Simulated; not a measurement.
# CH5NbO4: one molecule under many settings

How do the results and run time of CH5NbO4 respond when the settings are drawn wide?

Computed with an electronic-structure code, Gaussian basis. Level: the settings change from run to run.

**1. The geometry**

The structure was relaxed beforehand with PBE0-D4 in a triple-zeta def2 set. Nb takes a core potential in def2 sets; no spin-orbit term is included.

SMILES `C[O][Nb](=[O])([OH])[OH]`, 11 atoms, charge 0, spin multiplicity 1.

Atoms are counted from 1 here; the program's logs count them from 0.

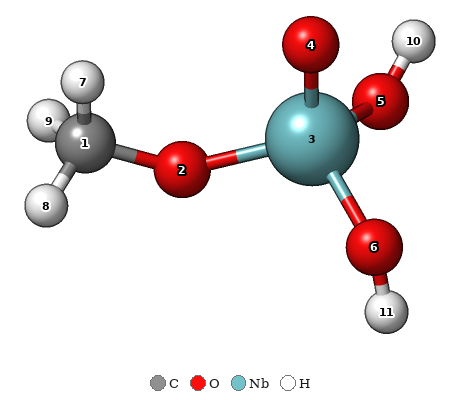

The geometry (carbon grey, oxygen red, niobium teal, hydrogen white); atoms are numbered from 1 in the order of the file.

Coordinates:

```mol
CH5NbO4
  3D, bonds by distance, orders not assigned

 11 10  0  0  0  0  0  0  0  0999 V2000
   -0.4362   -0.9420    1.8184 C   0  0
   -0.5702   -0.1886    0.6448 O   0  0
    0.3864    0.3407   -0.8835 Nb  0  0
    1.9643   -0.2798   -0.7745 O   0  0
    0.4343    2.2441   -0.9430 O   0  0
   -0.4023   -0.3804   -2.4665 O   0  0
    0.5738   -1.3537    1.9107 H   0  0
   -1.1556   -1.7658    1.8102 H   0  0
   -0.6424   -0.3077    2.6851 H   0  0
    1.1946    2.8265   -0.9580 H   0  0
   -1.2816   -0.2506   -2.8232 H   0  0
  1  2  8  0
  2  3  8  0
  3  4  8  0
  3  5  8  0
  3  6  8  0
  1  7  8  0
  1  8  8  0
  1  9  8  0
  5 10  8  0
  6 11  8  0
M  END
```

**2. PBE0-DH/def2-mTZVPP**

File in.yaml:

```yaml
crystal:
  periodic: [false, false, false]
  atoms:
    - {symbol: C, position_ang: [-0.436183, -0.941996, 1.818377]}
    - {symbol: O, position_ang: [-0.570193, -0.188603, 0.644842]}
    - {symbol: Nb, position_ang: [0.386436, 0.340712, -0.883507]}
    - {symbol: O, position_ang: [1.964295, -0.279799, -0.774528]}
    - {symbol: O, position_ang: [0.434308, 2.244111, -0.943024]}
    - {symbol: O, position_ang: [-0.402320, -0.380373, -2.466482]}
    - {symbol: H, position_ang: [0.573760, -1.353704, 1.910710]}
    - {symbol: H, position_ang: [-1.155557, -1.765772, 1.810173]}
    - {symbol: H, position_ang: [-0.642370, -0.307686, 2.685137]}
    - {symbol: H, position_ang: [1.194621, 2.826479, -0.957970]}
    - {symbol: H, position_ang: [-1.281596, -0.250569, -2.823229]}
basis:
  gaussian: {orbitals: def2-mTZVPP}
hamiltonian: {xc: {name: PBE0-DH}}
output: {forces: true}
```

Command:

```sh
$ dft run in.yaml --threads 4 --pin off --events-out ev --progress --plain --max-ram 11315MiB
```

Output (excerpt; [...] marks lines left out):

```text
Functional definition: PBE0-DH
  name "PBE0-DH"
  cite "Brémond & Adamo, J. Chem. Phys. 135, 024106 (2011) doi:10.1063/1.3604569"
  cite "Perdew, Burke & Ernzerhof, Phys. Rev. Lett. 77, 3865 (1996) doi:10.1103/PhysRevLett.77.3865"
[...]
1663 factors; integrals over basis functions are off by at most 1.2e-3 eV
[...]
mean field -10847.94093122 eV, -398.6544762238 hartree, gradient 4.6e-6 eV, S^2 0.000000; 0 other end points of the search recorded, 0 dependent functions left out
5 core orbitals not correlated: weight in the atoms' cores, before any rotation towards them, 1.000 or more for the frozen orbitals, at most 0.000 for the correlated occupied ones
reference -10847.94097216 eV, -398.6544777284 hartree; 23, 23 occupied and 145, 145 virtual orbitals, 1663 factors
second order -46.44653525 eV of doubles, -0.00000000 eV of singles
[...]
Total energy: -10853.74678907 eV, -398.8678375643 hartree
Atom 0 at    -0.436183    -0.941996     1.818377 Å, force     0.015099    -0.065605     0.095286 eV/Å
Atom 1 at    -0.570193    -0.188603     0.644842 Å, force    -0.182318    -0.141030     0.378363 eV/Å
Atom 2 at     0.386436     0.340712    -0.883507 Å, force    -0.476681     0.202080    -0.001643 eV/Å
Atom 3 at     1.964295    -0.279799    -0.774528 Å, force     0.721998    -0.300324     0.028890 eV/Å
Atom 4 at     0.434308     2.244111    -0.943024 Å, force     0.113764     0.512829    -0.005972 eV/Å
Atom 5 at    -0.402320    -0.380373    -2.466482 Å, force    -0.218109    -0.202020    -0.441311 eV/Å
Atom 6 at     0.573760    -1.353704     1.910710 Å, force    -0.111256     0.054344    -0.024127 eV/Å
Atom 7 at    -1.155557    -1.765772     1.810173 Å, force     0.079964     0.103266    -0.015166 eV/Å
Atom 8 at    -0.642370    -0.307686     2.685137 Å, force     0.022992    -0.062167    -0.113109 eV/Å
Atom 9 at     1.194621     2.826479    -0.957970 Å, force    -0.092446    -0.112948     0.001193 eV/Å
Atom 10 at    -1.281596    -0.250569    -2.823229 Å, force     0.126992     0.011576     0.097595 eV/Å
Dipole moment:    -0.388452     0.170575     0.231710 e Å
```

Wall time 12 s (4 threads of Arm Neoverse V2, shared host); peak memory 0.64 GiB.

Largest force 0.783 eV/Å, dipole 2.32 D.

**3. r2SCANh/ANO-RCC-VTZP**

This run has atoms shaken by 0.03 Å, finite nuclei, a point charge of 2.00 e beside it, D3(BJ) with three-body dispersion, the search for lower states set to off.

File in.yaml:

```yaml
crystal:
  periodic: [false, false, false]
  atoms:
    - {symbol: C, position_ang: [-0.434518, -0.955586, 1.785453]}
    - {symbol: O, position_ang: [-0.550225, -0.164124, 0.702739]}
    - {symbol: Nb, position_ang: [0.362471, 0.359418, -0.880265]}
    - {symbol: O, position_ang: [1.989526, -0.300302, -0.759688]}
    - {symbol: O, position_ang: [0.459104, 2.301180, -0.929139]}
    - {symbol: O, position_ang: [-0.440710, -0.405132, -2.459101]}
    - {symbol: H, position_ang: [0.630182, -1.271993, 1.855438]}
    - {symbol: H, position_ang: [-1.159746, -1.781252, 1.857138]}
    - {symbol: H, position_ang: [-0.652654, -0.305476, 2.714330]}
    - {symbol: H, position_ang: [1.136765, 2.816328, -0.938547]}
    - {symbol: H, position_ang: [-1.304620, -0.276124, -2.784977]}
basis:
  gaussian: {orbitals: ANO-RCC-VTZP, nuclear_model: gaussian, point_charges: [{charge: 2.00, position_ang: [4.906, 0.961, -0.692]}]}
hamiltonian: {xc: {name: r2SCANh}, dispersion: d3bjatm}
scf: {lower_state_search: off}
```

The command is unchanged.

Output (excerpt; [...] marks lines left out):

```text
Functional definition: r2SCANh
  name "r2SCANh"
  cite "Bursch, Neugebauer, Ehlert & Grimme, J. Chem. Phys. 156, 134105 (2022) doi:10.1063/5.0086040"
  cite "Furness, Kaplan, Ning, Perdew & Sun, J. Phys. Chem. Lett. 11, 8208 (2020) doi:10.1021/acs.jpclett.0c02405"
  cite "Furness, Kaplan, Ning, Perdew & Sun, J. Phys. Chem. Lett. 11, 9248 (2020) doi:10.1021/acs.jpclett.0c03077"
  parent r2scan
[...]
1997 factors; their error is unknown
[...]
mean field -113250.14962067 eV, -4161.8662348513 hartree, gradient 5.7e-6 eV, S^2 0.000000; 0 other end points of the search recorded, 0 dependent functions left out
reference -113250.14965969 eV, -4161.8662362851 hartree; 42, 42 occupied and 246, 246 virtual orbitals, 1997 factors
Total energy: -113250.21602780 eV, -4161.8686752682 hartree
Relativity: scalar
Checks for a lower state left out: stability, starts, cluster_reference, orbital_swaps, neighbouring_geometries, increment
```

Wall time 13 s (4 threads of Arm Neoverse V2, shared host); peak memory 1.1 GiB.

**4. HF/def2-mTZVPP**

Set apart from the defaults: unrestricted orbitals.

File in.yaml:

```yaml
crystal:
  periodic: [false, false, false]
  atoms:
    - {symbol: C, position_ang: [-0.436183, -0.941996, 1.818377]}
    - {symbol: O, position_ang: [-0.570193, -0.188603, 0.644842]}
    - {symbol: Nb, position_ang: [0.386436, 0.340712, -0.883507]}
    - {symbol: O, position_ang: [1.964295, -0.279799, -0.774528]}
    - {symbol: O, position_ang: [0.434308, 2.244111, -0.943024]}
    - {symbol: O, position_ang: [-0.402320, -0.380373, -2.466482]}
    - {symbol: H, position_ang: [0.573760, -1.353704, 1.910710]}
    - {symbol: H, position_ang: [-1.155557, -1.765772, 1.810173]}
    - {symbol: H, position_ang: [-0.642370, -0.307686, 2.685137]}
    - {symbol: H, position_ang: [1.194621, 2.826479, -0.957970]}
    - {symbol: H, position_ang: [-1.281596, -0.250569, -2.823229]}
basis:
  gaussian: {orbitals: def2-mTZVPP}
magnetization: {spin_polarized: true, initial_magnetization: 0}
hamiltonian: {xc: {name: HF}}
output: {forces: true}
```

Same command.

Output (excerpt; [...] marks lines left out):

```text
Functional definition: HF
  name "HF"
  cite "Fock, Z. Phys. 61, 126 (1930) doi:10.1007/BF01340294"
  parent pbe
[...]
1663 factors; integrals over basis functions are off by at most 1.2e-3 eV
[...]
mean field -10800.02557237 eV, -396.8936192644 hartree, gradient 2.3e-5 eV, S^2 0.000000; 0 other end points of the search recorded, 0 dependent functions left out
[...]
reference -10800.02557237 eV, -396.8936192644 hartree; 28, 28 occupied and 145, 145 virtual orbitals, 1663 factors
Total energy: -10800.02557237 eV, -396.8936192644 hartree
Atom 0 at    -0.436183    -0.941996     1.818377 Å, force    -0.047362    -0.146348     0.278450 eV/Å
Atom 1 at    -0.570193    -0.188603     0.644842 Å, force    -0.084309    -0.183443     0.336128 eV/Å
Atom 2 at     0.386436     0.340712    -0.883507 Å, force     0.950661    -0.412171     0.118921 eV/Å
Atom 3 at     1.964295    -0.279799    -0.774528 Å, force    -0.594021     0.267348    -0.046477 eV/Å
Atom 4 at     0.434308     2.244111    -0.943024 Å, force     0.769842     0.878703    -0.041752 eV/Å
Atom 5 at    -0.402320    -0.380373    -2.466482 Å, force    -1.058853     0.047804    -0.606778 eV/Å
Atom 6 at     0.573760    -1.353704     1.910710 Å, force    -0.337995     0.152259    -0.054008 eV/Å
Atom 7 at    -1.155557    -1.765772     1.810173 Å, force     0.236626     0.277189    -0.015612 eV/Å
Atom 8 at    -0.642370    -0.307686     2.685137 Å, force     0.071414    -0.197727    -0.298828 eV/Å
Atom 9 at     1.194621     2.826479    -0.957970 Å, force    -0.761642    -0.539252     0.012080 eV/Å
Atom 10 at    -1.281596    -0.250569    -2.823229 Å, force     0.855639    -0.144362     0.317875 eV/Å
Dipole moment:    -0.471272     0.213731     0.214035 e Å
```

It took 5 s on 4 threads of Arm Neoverse V2, shared host; peak memory 0.54 GiB.

Largest force 1.221 eV/Å, dipole 2.69 D, ⟨S²⟩ 0.000.

**5. r2SCANh/STO-3G**

This run has charge +1, multiplicity 2, restricted open-shell orbitals, D4 dispersion.

Changes to in.yaml since step 4:

```diff
@@ -15,5 +15,6 @@
 basis:
-  gaussian: {orbitals: def2-mTZVPP}
-magnetization: {spin_polarized: true, initial_magnetization: 0}
-hamiltonian: {xc: {name: HF}}
+  gaussian: {orbitals: STO-3G}
+total_charge: 1
+magnetization: {spin_polarized: false, initial_magnetization: 1}
+hamiltonian: {xc: {name: r2SCANh}, dispersion: d4}
 output: {forces: true}
```

Same command.

Output (excerpt; [...] marks lines left out):

```text
Functional definition: r2SCANh
  name "r2SCANh"
  cite "Bursch, Neugebauer, Ehlert & Grimme, J. Chem. Phys. 156, 134105 (2022) doi:10.1063/5.0086040"
  cite "Furness, Kaplan, Ning, Perdew & Sun, J. Phys. Chem. Lett. 11, 8208 (2020) doi:10.1021/acs.jpclett.0c02405"
  cite "Furness, Kaplan, Ning, Perdew & Sun, J. Phys. Chem. Lett. 11, 9248 (2020) doi:10.1021/acs.jpclett.0c03077"
  parent r2scan
[...]
768 factors; integrals over basis functions are off by at most 2.5e-4 eV
[...]
mean field -110345.71158239 eV, -4055.1301056432 hartree, gradient 2.0e-6 eV, S^2 0.750000; 12 other end points of the search recorded, 0 dependent functions left out
[...]
reference -110345.71158994 eV, -4055.1301059207 hartree; 42, 41 occupied and 15, 16 virtual orbitals, 768 factors
Total energy: -110345.76764246 eV, -4055.1321658128 hartree
[...]
Atom 1 at    -0.570193    -0.188603     0.644842 Å, force    -0.702623     1.012445    -1.118387 eV/Å
Atom 2 at     0.386436     0.340712    -0.883507 Å, force     1.194521     0.918709    -0.739232 eV/Å
Atom 3 at     1.964295    -0.279799    -0.774528 Å, force    -1.085487     0.390356    -0.175465 eV/Å
Atom 4 at     0.434308     2.244111    -0.943024 Å, force    -2.923710    -3.199597     0.133459 eV/Å
Atom 5 at    -0.402320    -0.380373    -2.466482 Å, force     3.583105    -0.581452     1.507787 eV/Å
Atom 6 at     0.573760    -1.353704     1.910710 Å, force     0.522613    -0.359855     0.083083 eV/Å
Atom 7 at    -1.155557    -1.765772     1.810173 Å, force    -0.634801    -0.536175    -0.034847 eV/Å
Atom 8 at    -0.642370    -0.307686     2.685137 Å, force    -0.331479     0.417148     0.554175 eV/Å
Atom 9 at     1.194621     2.826479    -0.957970 Å, force     2.788486     1.948588    -0.048894 eV/Å
Atom 10 at    -1.281596    -0.250569    -2.823229 Å, force    -3.245638     0.619045    -1.204890 eV/Å
Dipole moment:    -0.467874     0.130791     0.209768 e Å
```

Wall time 24 s (4 threads of Arm Neoverse V2, shared host); peak memory 0.34 GiB.

Largest force 4.336 eV/Å.

**6. r2SCAN/def2-TZVPP**

This run has charge -1, multiplicity 2, the search for lower states set to full.

Changes to in.yaml since step 5:

```diff
@@ -15,6 +15,7 @@
 basis:
-  gaussian: {orbitals: STO-3G}
-total_charge: 1
-magnetization: {spin_polarized: false, initial_magnetization: 1}
-hamiltonian: {xc: {name: r2SCANh}, dispersion: d4}
+  gaussian: {orbitals: def2-TZVPP}
+total_charge: -1
+magnetization: {spin_polarized: true, initial_magnetization: 1}
+hamiltonian: {xc: {name: r2SCAN}}
+scf: {lower_state_search: full}
 output: {forces: true}
```

Launched as before.

Output (excerpt; [...] marks lines left out):

```text
Functional definition: r2SCAN
  name "r2SCAN"
  cite "Furness, Kaplan, Ning, Perdew & Sun, J. Phys. Chem. Lett. 11, 8208 (2020) doi:10.1021/acs.jpclett.0c02405"
  cite "Furness, Kaplan, Ning, Perdew & Sun, J. Phys. Chem. Lett. 11, 9248 (2020) doi:10.1021/acs.jpclett.0c03077"
  parent r2scan
[...]
1408 factors; their error is unknown
[...]
mean field -10863.21039213 eV, -399.2156185622 hartree, gradient 2.2e-5 eV, S^2 0.751375; 14 other end points of the search recorded, 0 dependent functions left out
[...]
reference -10863.21043017 eV, -399.2156199601 hartree; 29, 28 occupied and 252, 253 virtual orbitals, 1408 factors
Total energy: -10863.21043017 eV, -399.2156199601 hartree
Atom 0 at    -0.436183    -0.941996     1.818377 Å, force     0.003178     0.103944    -0.364719 eV/Å
Atom 1 at    -0.570193    -0.188603     0.644842 Å, force    -0.487991    -0.691295     0.792277 eV/Å
Atom 2 at     0.386436     0.340712    -0.883507 Å, force    -0.924017     0.993355    -0.678419 eV/Å
Atom 3 at     1.964295    -0.279799    -0.774528 Å, force     1.391502    -0.462947     0.271128 eV/Å
Atom 4 at     0.434308     2.244111    -0.943024 Å, force    -0.537727    -0.099798    -0.072693 eV/Å
Atom 5 at    -0.402320    -0.380373    -2.466482 Å, force     0.859559    -0.484731     0.116281 eV/Å
Atom 6 at     0.573760    -1.353704     1.910710 Å, force     0.062262    -0.039547     0.050538 eV/Å
Atom 7 at    -1.155557    -1.765772     1.810173 Å, force    -0.046186    -0.088457     0.042198 eV/Å
Atom 8 at    -0.642370    -0.307686     2.685137 Å, force    -0.010264     0.097647     0.144419 eV/Å
Atom 9 at     1.194621     2.826479    -0.957970 Å, force     0.661152     0.336396    -0.096434 eV/Å
Atom 10 at    -1.281596    -0.250569    -2.823229 Å, force    -0.971468     0.335434    -0.204577 eV/Å
Dipole moment:     0.088925    -0.581951     0.691776 e Å
```

It took 84 s on 4 threads of Arm Neoverse V2, shared host; peak memory 1.1 GiB.

Largest force 1.517 eV/Å, ⟨S²⟩ 0.751.

**7. wB97/def2-TZVP**

Set apart from the defaults: charge +1, multiplicity 2.

Changes to in.yaml since step 6:

```diff
@@ -15,7 +15,5 @@
 basis:
-  gaussian: {orbitals: def2-TZVPP}
-total_charge: -1
+  gaussian: {orbitals: def2-TZVP}
+total_charge: 1
 magnetization: {spin_polarized: true, initial_magnetization: 1}
-hamiltonian: {xc: {name: r2SCAN}}
-scf: {lower_state_search: full}
-output: {forces: true}
+hamiltonian: {xc: {name: wB97}}
```

The command is unchanged.

Output (excerpt; [...] marks lines left out):

```text
Functional definition: wB97
  name "wB97"
  cite "Chai & Head-Gordon, J. Chem. Phys. 128, 084106 (2008) doi:10.1063/1.2834918"
  cite "Becke, J. Chem. Phys. 107, 8554 (1997) doi:10.1063/1.475007"
[...]
  # The coefficients of nought are those of the uniform gas.
[...]
      + integral(e_c_pw_opposite_spin*poly(b97_u_opposite, 1, cos1, cos2, cos3, cos4))
1322 factors; their error is unknown
438 factors; integrals over basis functions are off by at most 1.9e-5 eV
[...]
mean field -10854.14246927 eV, -398.8823785436 hartree, gradient 7.2e-6 eV, S^2 0.760674; 4 other end points of the search recorded, 0 dependent functions left out
reference -10854.14245560 eV, -398.8823780413 hartree; 28, 27 occupied and 197, 198 virtual orbitals, 1322 factors
Total energy: -10854.14245560 eV, -398.8823780413 hartree
```

Run time: 48 s. Hardware: 4 threads of Arm Neoverse V2, shared host; peak memory 1 GiB.

⟨S²⟩ 0.761.

**8. wB97X-V/def2-TZVPP**

This run has multiplicity 3, finite nuclei, relativity set to none.

Changes to in.yaml since step 7:

```diff
@@ -15,5 +15,4 @@
 basis:
-  gaussian: {orbitals: def2-TZVP}
-total_charge: 1
-magnetization: {spin_polarized: true, initial_magnetization: 1}
-hamiltonian: {xc: {name: wB97}}
+  gaussian: {orbitals: def2-TZVPP, nuclear_model: gaussian}
+magnetization: {spin_polarized: true, initial_magnetization: 2}
+hamiltonian: {xc: {name: wB97X-V}, pseudopotentials: {relativity: none}}
```

Launched as before.

Output (excerpt; [...] marks lines left out):

```text
Functional definition: wB97X-V
  name "wB97X-V"
  cite "Mardirossian & Head-Gordon, Phys. Chem. Chem. Phys. 16, 9904 (2014) doi:10.1039/C3CP54374A"
  cite "Becke, J. Chem. Phys. 107, 8554 (1997) doi:10.1063/1.475007"
  cite "Vydrov & Van Voorhis, J. Chem. Phys. 133, 244103 (2010) doi:10.1063/1.3521275"
[...]
      + integral(e_c_pw_opposite_spin*poly(b97_u_opposite, cos0, cos1)) + vv10(b, c)
1423 factors; their error is unknown
338 factors; integrals over basis functions are off by at most 9.8e-6 eV
[...]
mean field -10857.45725265 eV, -399.0041945861 hartree, gradient 4.2e-6 eV, S^2 2.006385; 12 other end points of the search recorded, 0 dependent functions left out
reference -10857.45724897 eV, -399.0041944506 hartree; 29, 27 occupied and 252, 254 virtual orbitals, 1423 factors
Total energy: -10857.45724897 eV, -399.0041944506 hartree
```

Run time: 2.9 min. Hardware: 4 threads of Arm Neoverse V2, shared host; peak memory 1.9 GiB.

⟨S²⟩ 2.006.

**9. LC-wPBE/cc-pVTZ-DK**

Changes to in.yaml since step 8:

```diff
@@ -15,4 +15,3 @@
 basis:
-  gaussian: {orbitals: def2-TZVPP, nuclear_model: gaussian}
-magnetization: {spin_polarized: true, initial_magnetization: 2}
-hamiltonian: {xc: {name: wB97X-V}, pseudopotentials: {relativity: none}}
+  gaussian: {orbitals: cc-pVTZ-DK}
+hamiltonian: {xc: {name: LC-wPBE}}
```

The command is unchanged.

Output (excerpt; [...] marks lines left out):

```text
Functional definition: LC-wPBE
  name "LC-wPBE"
  cite "Vydrov & Scuseria, J. Chem. Phys. 125, 234109 (2006) doi:10.1063/1.2409292"
  cite "Heyd & Scuseria, J. Chem. Phys. 120, 7274 (2004) doi:10.1063/1.1668634"
  cite "Ernzerhof & Perdew, J. Chem. Phys. 109, 3313 (1998) doi:10.1063/1.476928"
  cite "Perdew, Burke & Ernzerhof, Phys. Rev. Lett. 77, 3865 (1996) doi:10.1103/PhysRevLett.77.3865"
  parent pbe
[...]
1687 factors; their error is unknown
473 factors; integrals over basis functions are off by at most 3.8e-5 eV
[...]
mean field -113239.23272414 eV, -4161.4650463034 hartree, gradient 6.6e-5 eV, S^2 0.000000; 0 other end points of the search recorded, 0 dependent functions left out
reference -113239.23272415 eV, -4161.4650463038 hartree; 42, 42 occupied and 255, 255 virtual orbitals, 1687 factors
Total energy: -113239.23272415 eV, -4161.4650463038 hartree
Relativity: scalar
```

It took 6.5 s on 4 threads of Arm Neoverse V2, shared host; peak memory 0.74 GiB.

**10. The runs in one table**

```
               level  charge  multiplicity              geometry  functions  energy (eV)     time
 PBE0-DH/def2-mTZVPP       0             1               relaxed        173   -10853.747     12 s
r2SCANh/ANO-RCC-VTZP       0             1  shaken, point charge        288  -113250.216     13 s
      HF/def2-mTZVPP       0             1               relaxed        173   -10800.026      5 s
      r2SCANh/STO-3G       1             2               relaxed         57  -110345.768     24 s
   r2SCAN/def2-TZVPP      -1             2               relaxed        281   -10863.210     84 s
      wB97/def2-TZVP       1             2               relaxed        225   -10854.142     48 s
  wB97X-V/def2-TZVPP       0             3               relaxed        281   -10857.457  2.9 min
  LC-wPBE/cc-pVTZ-DK       0             1               relaxed        297  -113239.233    6.5 s
```

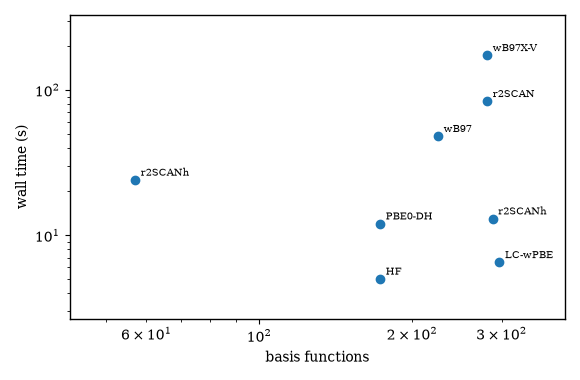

Wall time against the number of basis functions (shared host).

**11. Outcome**

| quantity | value |
| --- | --- |
| runs | 8 |
| quickest | HF/def2-mTZVPP, 5 s |
| slowest | wB97X-V/def2-TZVPP, 2.9 min |
| spread of total energies, same state and geometry | 102439.2 eV |
| dipole, same state and geometry | 2.32 to 2.69 D |

What this shows: Run time spans a factor of 35, from HF/def2-mTZVPP to wB97X-V/def2-TZVPP. The jobs differ in tasks and options as well as level. Total energies at one charge and spin differ by 102439 eV between levels, so only differences within one level mean anything. Some of these runs are scalar-relativistic and others not, which shifts the totals of all-electron atoms past neon by several eV an atom and more; core potentials, where a basis has them, take the core out of the total altogether. At the PBE0-D4/def2-TZVP geometry and in the same state, the sound runs without point charges leave forces up to 1.22 eV/Å (HF/def2-mTZVPP).
